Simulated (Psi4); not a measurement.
**CH2Cl2 (SMILES ClCCl): a chain of runs**

We compute a structure relaxation (B3LYP/cc-pVTZ), then the harmonic vibrations, then a single-point energy (MP2/cc-pVTZ), then the excited states (TDA-B3LYP/cc-pVTZ) of CH2Cl2. 

The results are computed with Psi4 1.11.

**What was measured.**

From NIST CCCBDB, for the gas: dipole moment 1.6 D.

How close the calculation comes is told below.

## Step 1: The structure to begin with

The species is CH2Cl2 (5 atoms), meant as a singlet with charge 0. SMILES: `ClCCl`. The shape comes from a force field and isn't a relaxed structure. The run starts from this shape.

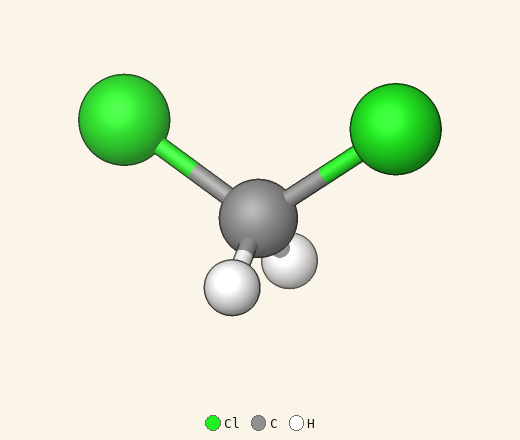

Viewed from a chosen angle; chlorine green, carbon grey, hydrogen white.

## Step 2: A structure relaxation at B3LYP/cc-pVTZ (density fitting) (run 1)

job.dat reads:

```
memory 1600 MB

molecule {
  0 1
  Cl     3.16925968    -0.73000120     0.47639996
  C     -0.21750748    -0.17442172     0.11451740
  Cl    -0.91443847     2.43415622    -1.90465496
  H     -0.91500539    -1.84701831    -0.70732449
  H     -1.02819998     0.17820117     1.94282743
  units au
  symmetry c1
}

set globals {
  basis        cc-pVTZ
  geom_maxiter 60
}

e_tot, wfn = optimize("b3lyp", return_wfn=True)
```

Launch:

```sh
$ psi4 -n 1 job.dat job.out
```

job.out:

```text
[...]
  Running in c1 symmetry.
[...]
  Nuclear repulsion =  132.130871600458931
[...]
  Multiplicity = 1
[...]
  Nalpha       = 21
  Nbeta        = 21
[...]
    Number of basis functions: 126
[...]
   @DF-RKS iter   1:  -959.68731797192413   -1.28858e-01   3.73499e-03 ADIIS/DIIS
[...]
   @DF-RKS iter   7:  -959.78996092263287   -2.38742e-12   9.39927e-10 DIIS
[...]
  @DF-RKS Final Energy:  -959.78996092263287
   => Energetics <=
    Nuclear Repulsion Energy =            133.2171972235067869
    One-Electron Energy =               -1588.2843294332001278
    Two-Electron Energy =                 545.7518115706155868
    DFT Exchange-Correlation Energy =     -50.4746402835552459
    Empirical Dispersion Energy =           0.0000000000000000
    VV10 Nonlocal Energy =                  0.0000000000000000
    Total Energy =                       -959.7899609226328721
[...]
  -Total Gradient:
     Atom            X                  Y                   Z
    ------   -----------------  -----------------  -----------------
       1        0.000013123758    -0.000009115078     0.000051747776
       2        0.000012118398     0.000074768648    -0.000226563836
       3       -0.000004467568    -0.000019523352     0.000060820886
       4       -0.000027192985    -0.000014111975     0.000098946948
       5       -0.000002306141    -0.000039354697     0.000020597368
[...]
```

Standard output:

```text
Optimizer: Optimization complete!
```

Wall time 35 s (1 thread of Intel Xeon 6975P-C (Granite Rapids), shared host); peak memory 0.79 GiB.

The path in brief:

| step | energy from the first frame kept (eV) | largest force (eV/Å) |
| --- | --- | --- |
| 0 | 0.0000 | 1.1698 |
| 1 | -0.0315 | 0.3717 |
| 2 | -0.0341 | 0.2065 |
| 3 | -0.0351 | 0.0813 |
| 4 | -0.0352 | 0.0254 |
| 5 | -0.0353 | 0.0123 |

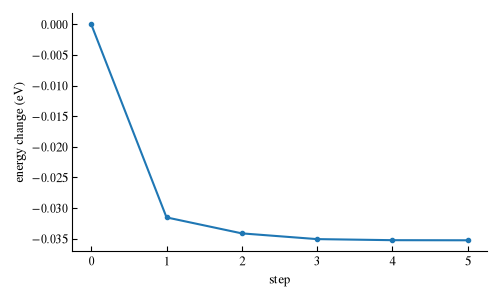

Energy along the run.

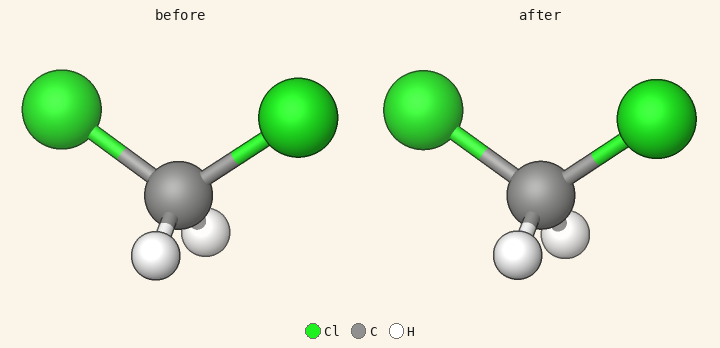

Before and after, at one scale.

After the run. Bond lengths: Cl1–C2 1.786 Å, C2–Cl3 1.786 Å, C2–H4 1.082 Å, C2–H5 1.082 Å. Angles: Cl1–C2–Cl3 113.0°, Cl1–C2–H4 108.0°, Cl1–C2–H5 107.9°, Cl3–C2–H4 108.0°, Cl3–C2–H5 108.0°, H4–C2–H5 112.0°.

## Step 3: Vibrational wavenumbers at B3LYP/cc-pVTZ (density fitting) (run 2)

job.py reads:

```python
import psi4

psi4.set_memory('1600 MB')
psi4.set_num_threads(1)
psi4.set_output_file('ch2cl2.out', False)

m = psi4.geometry("""
0 1
Cl     1.660523    -0.369061     0.257944
C     -0.094431    -0.108398     0.051066
Cl    -0.474321     1.277068    -1.009704
H     -0.513162    -0.998626    -0.398864
H     -0.518437     0.091827     1.026013
units angstrom
""")

psi4.set_options({
    'reference': 'rks',
    't': 298.15,
    'rotational_symmetry_number': 2,
})

e_tot = psi4.frequency("b3lyp/cc-pVTZ")
print(f'total energy {e_tot:.8f} hartree = {e_tot * 27.211386:.5f} eV')
for k, v in sorted(psi4.core.scalar_variables().items()):
    print(f'{k:45s} {v:18.10f}')
```

Launch:

```sh
$ python job.py
```

ch2cl2.out:

```text
[...]
  Running in c1 symmetry.
[...]
  Nuclear repulsion =  133.217212776699029
[...]
  Multiplicity = 1
[...]
  Nalpha       = 21
  Nbeta        = 21
[...]
    Number of basis functions: 126
[...]
   @DF-RKS iter   1:  -959.69097124153564   -1.00071e-01   3.69353e-03 DIIS/ADIIS
[...]
   @DF-RKS iter  10:  -959.78995803708835   -4.09273e-12   3.05531e-09 DIIS
[...]
  @DF-RKS Final Energy:  -959.78995803708835
   => Energetics <=
    Nuclear Repulsion Energy =            133.2280154875520850
    One-Electron Energy =               -1588.3043978988498566
    Two-Electron Energy =                 545.7617777690823004
    DFT Exchange-Correlation Energy =     -50.4753533948728332
    Empirical Dispersion Energy =           0.0000000000000000
    VV10 Nonlocal Energy =                  0.0000000000000000
    Total Energy =                       -959.7899580370883541
[...]
  -Total Gradient:
     Atom            X                  Y                   Z
    ------   -----------------  -----------------  -----------------
       1        0.000034691937    -0.000011885172     0.000033764957
       2       -0.000503624617    -0.000098143498     0.000417214899
       3        0.000003506030     0.000044499943     0.000109265649
       4        0.000135340066     0.000367721107     0.000501836631
       5        0.000321410820    -0.000309523702    -0.001056610490
[...]
  ==> Harmonic Vibrational Analysis <==
[...]
  Freq [cm^-1]                 277.8708            699.4208            717.3950
[...]
  IR activ [km/mol]             0.4530             12.8863             150.5439
[...]
  Freq [cm^-1]                 900.3502           1170.2019           1286.4273
[...]
  IR activ [km/mol]             1.3921              0.0003             39.7135
[...]
  Freq [cm^-1]                1462.0505           3121.0993           3197.2365
[...]
```

Standard output:

```text
Warning: used thermodynamics relations inappropriate for low-frequency modes: ['277.8708']
total energy -959.78996092 hartree = -26117.21511 eV
CURRENT ENERGY                                   -959.7899609226
CURRENT REFERENCE ENERGY                         -959.7899609226
DD SOLVATION ENERGY                                 0.0000000000
DFT FUNCTIONAL TOTAL ENERGY                      -959.7899609226
DFT TOTAL ENERGY                                 -959.7899609226
DFT VV10 ENERGY                                     0.0000000000
DFT XC ENERGY                                     -50.4746403927
ENTHALPY                                         -959.7561929302
ENTHALPY CORRECTION                                 0.0337679924
FINDIF NUMBER                                      25.0000000000
GIBBS FREE ENERGY                                -959.7869057940
GIBBS FREE ENERGY CORRECTION                        0.0030551286
GRID ELECTRONS ALPHA                               21.0000015607
GRID ELECTRONS BETA                                21.0000015607
GRID ELECTRONS TOTAL                               42.0000031215
NUCLEAR REPULSION ENERGY                          133.2172127767
ONE-ELECTRON ENERGY                             -1588.2843591657
PCM POLARIZATION ENERGY                             0.0000000000
PE ENERGY                                           0.0000000000
SCF ITERATION ENERGY                             -959.7899609226
SCF ITERATIONS                                     10.0000000000
SCF TOTAL ENERGY                                 -959.7899609226
THERMAL ENERGY                                   -959.7571371147
THERMAL ENERGY CORRECTION                           0.0328238079
TWO-ELECTRON ENERGY                               545.7518258591
ZERO K ENTHALPY                                  -959.7607273567
ZPVE                                                0.0292335659
```

Run time: 2.7 min. Hardware: 1 thread of Intel Xeon 6975P-C (Granite Rapids), shared host; peak memory 0.83 GiB.

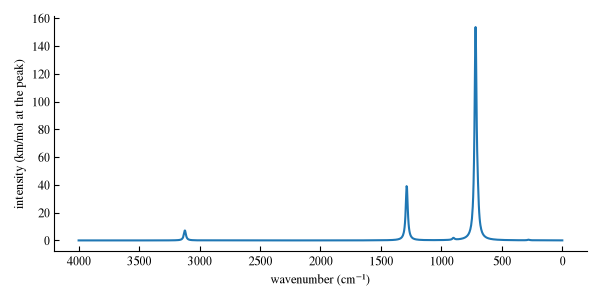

Harmonic infrared spectrum, unscaled, lines broadened by 10 cm⁻¹.

## Step 4: A single-point energy at MP2/cc-pVTZ (density fitting, density fitting for correlation) (run 3)

ch2cl2.inp reads:

```
memory 1600 mb

molecule geom {
  0 1
  Cl     1.660523    -0.369061     0.257944
  C     -0.094431    -0.108398     0.051066
  Cl    -0.474321     1.277068    -1.009704
  H     -0.513162    -0.998626    -0.398864
  H     -0.518437     0.091827     1.026013
}

set basis cc-pVTZ
set reference rhf
set freeze_core true

e_tot = energy("mp2")
print_variables()
```

Launch:

```sh
$ psi4 -n 1 ch2cl2.inp ch2cl2.out
```

ch2cl2.out:

```text
[...]
  Running in c1 symmetry.
[...]
  Nuclear repulsion =  133.217212776699029
[...]
  Multiplicity = 1
[...]
  Nalpha       = 21
  Nbeta        = 21
[...]
    Number of basis functions: 126
[...]
   @DF-RHF iter   1:  -958.04775936201349   -2.73555e-01   1.68097e-03 ADIIS/DIIS
[...]
   @DF-RHF iter  10:  -958.07721563840789   -2.41016e-11   9.56875e-09 DIIS
[...]
  @DF-RHF Final Energy:  -958.07721563840789
   => Energetics <=
    Nuclear Repulsion Energy =            133.2172127766990286
    One-Electron Energy =               -1587.9524434577040211
    Two-Electron Energy =                 496.6580150425972420
    Total Energy =                       -958.0772156384077789
[...]
 Multipole Moments:
 ------------------------------------------------------------------------------------
     Multipole            Electronic (a.u.)      Nuclear  (a.u.)        Total (a.u.)
 ------------------------------------------------------------------------------------
 L = 1.  Multiply by 2.5417464519 to convert [e a0] to [Debye]
 Dipole X            :          1.5516179           -2.0736162           -0.5219983
 Dipole Y            :          1.2705790           -1.6968222           -0.4262432
 Dipole Z            :         -0.9654775            1.2892660            0.3237885
 Magnitude           :                                                    0.7476660
[...]
```

Run time: 2.6 s. Hardware: 1 thread of Intel Xeon 6975P-C (Granite Rapids), shared host; peak memory 0.32 GiB.

## Step 5: The excited states at TDA-B3LYP/cc-pVTZ (density fitting, save jk yes) (run 4)

calc.inp reads:

```
memory 1600 MB

molecule molecule1 {
  0 1
  Cl     1.660523    -0.369061     0.257944
  C     -0.094431    -0.108398     0.051066
  Cl    -0.474321     1.277068    -1.009704
  H     -0.513162    -0.998626    -0.398864
  H     -0.518437     0.091827     1.026013
  units angstrom
}

set {
  basis   cc-pVTZ
  save_jk true
}

from psi4.driver.procrouting.response.scf_response import tdscf_excitations
result, w = energy('b3lyp', return_wfn=True)
states = tdscf_excitations(w, states=6, tda=True)
print_variables()
```

Launch:

```sh
$ psi4 -i calc.inp -o calc.out -n 1
```

calc.out:

```text
[...]
  Running in c1 symmetry.
[...]
  Nuclear repulsion =  133.217212776699029
[...]
  Multiplicity = 1
[...]
  Nalpha       = 21
  Nbeta        = 21
[...]
    Number of basis functions: 126
[...]
   @DF-RKS iter   1:  -959.69097124153893   -1.00071e-01   3.69353e-03 DIIS/ADIIS
[...]
   @DF-RKS iter   8:  -959.78996092168984   -9.29583e-09   3.14142e-07 DIIS
[...]
  @DF-RKS Final Energy:  -959.78996092168984
   => Energetics <=
    Nuclear Repulsion Energy =            133.2172127766990286
    One-Electron Energy =               -1588.2844192234992988
    Two-Electron Energy =                 545.7518884065015072
    DFT Exchange-Correlation Energy =     -50.4746428813909489
    Empirical Dispersion Energy =           0.0000000000000000
    VV10 Nonlocal Energy =                  0.0000000000000000
    Total Energy =                       -959.7899609216898398
[...]
 Multipole Moments:
 ------------------------------------------------------------------------------------
     Multipole            Electronic (a.u.)      Nuclear  (a.u.)        Total (a.u.)
 ------------------------------------------------------------------------------------
 L = 1.  Multiply by 2.5417464519 to convert [e a0] to [Debye]
 Dipole X            :          1.6078569           -2.0736162           -0.4657593
 Dipole Y            :          1.3165465           -1.6968222           -0.3802756
 Dipole Z            :         -1.0003625            1.2892660            0.2889035
 Magnitude           :                                                    0.6670881
[...]
                                    Excitation Energy         Total Energy        Oscillator Strength             Rotatory Strength
[...]
Excited State    1 (1 A):   0.24485 au   186.08 nm f = 0.0004
[...]
Excited State    3 (1 A):   0.26545 au   171.64 nm f = 0.0000
[...]
```

Wall time 20 s (1 thread of Intel Xeon 6975P-C (Granite Rapids), shared host); peak memory 0.7 GiB.

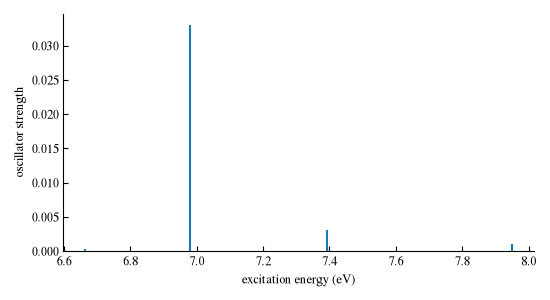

Vertical excitations as sticks.

The roots found:

| excited state | energy (eV) | strength | label |
| --- | --- | --- | --- |
| 1 | 6.663 | 0.0004 | A 1 |
| 2 | 6.981 | 0.0330 | A 1 |
| 3 | 7.223 | 0.0000 | A 1 |
| 4 | 7.394 | 0.0031 | A 1 |
| 5 | 7.788 | 0.0000 | A 1 |
| 6 | 7.951 | 0.0010 | A 1 |

## Step 6: Summary of results

| quantity | value |
| --- | --- |
| run 1, B3LYP/cc-pVTZ: total energy at the end | -959.78996 Eh |
| run 1, B3LYP/cc-pVTZ: dipole moment | 1.70 D |
| run 1, B3LYP/cc-pVTZ: HOMO energy | -8.48 eV |
| run 1, B3LYP/cc-pVTZ: LUMO energy | -0.54 eV |
| run 1, B3LYP/cc-pVTZ: HOMO–LUMO gap | 7.94 eV |
| run 2, B3LYP/cc-pVTZ: lowest harmonic wavenumber | 278 cm⁻¹ |
| run 2, B3LYP/cc-pVTZ: highest harmonic wavenumber | 3197 cm⁻¹ |
| run 2, B3LYP/cc-pVTZ: zero-point energy | 76.8 kJ/mol |
| run 2, B3LYP/cc-pVTZ: ideal-gas entropy at 298.15 K (symmetry number 2 as used) | 64.6 cal/(mol K) |
| run 3, MP2/cc-pVTZ: total energy | -958.62947 Eh |
| run 3, MP2/cc-pVTZ: HOMO energy (Hartree–Fock orbitals) | -12.15 eV |
| run 3, MP2/cc-pVTZ: LUMO energy (Hartree–Fock orbitals) | 3.31 eV |
| run 3, MP2/cc-pVTZ: HOMO–LUMO gap (Hartree–Fock orbitals) | 15.46 eV |
| run 3, MP2/cc-pVTZ: correlation energy (11 core orbitals frozen) | -552.2 mEh |
| run 4, TDA-B3LYP/cc-pVTZ: ground-state or mean-field energy | -959.78996 Eh |
| run 4, TDA-B3LYP/cc-pVTZ: dipole moment (B3LYP Kohn–Sham density) | 1.70 D |
| run 4, TDA-B3LYP/cc-pVTZ: HOMO energy (B3LYP Kohn–Sham orbitals) | -8.48 eV |
| run 4, TDA-B3LYP/cc-pVTZ: LUMO energy (B3LYP Kohn–Sham orbitals) | -0.54 eV |
| run 4, TDA-B3LYP/cc-pVTZ: HOMO–LUMO gap (B3LYP Kohn–Sham orbitals) | 7.94 eV |
| run 4, TDA-B3LYP/cc-pVTZ: lowest excitation energy | 6.66 eV |

**Reading.** The optimisation (run 1, B3LYP/cc-pVTZ) took 6 steps and changed the energy by -0.035 eV. All 9 modes (run 2, B3LYP/cc-pVTZ) are real, so the shape is a minimum at this level. At B3LYP/cc-pVTZ: Experiment gives 1.60 D for the dipole moment (NIST CCCBDB), so the computed value is 0.10 D (6 %) too high. The brightest of the 6 transitions from the ground state lies at 6.98 eV (178 nm, f = 0.033); the lowest, at 6.66 eV, has f = 0.000. The basis has no diffuse functions, so Rydberg states are missing or pushed up, and the true lowest state may lie lower.
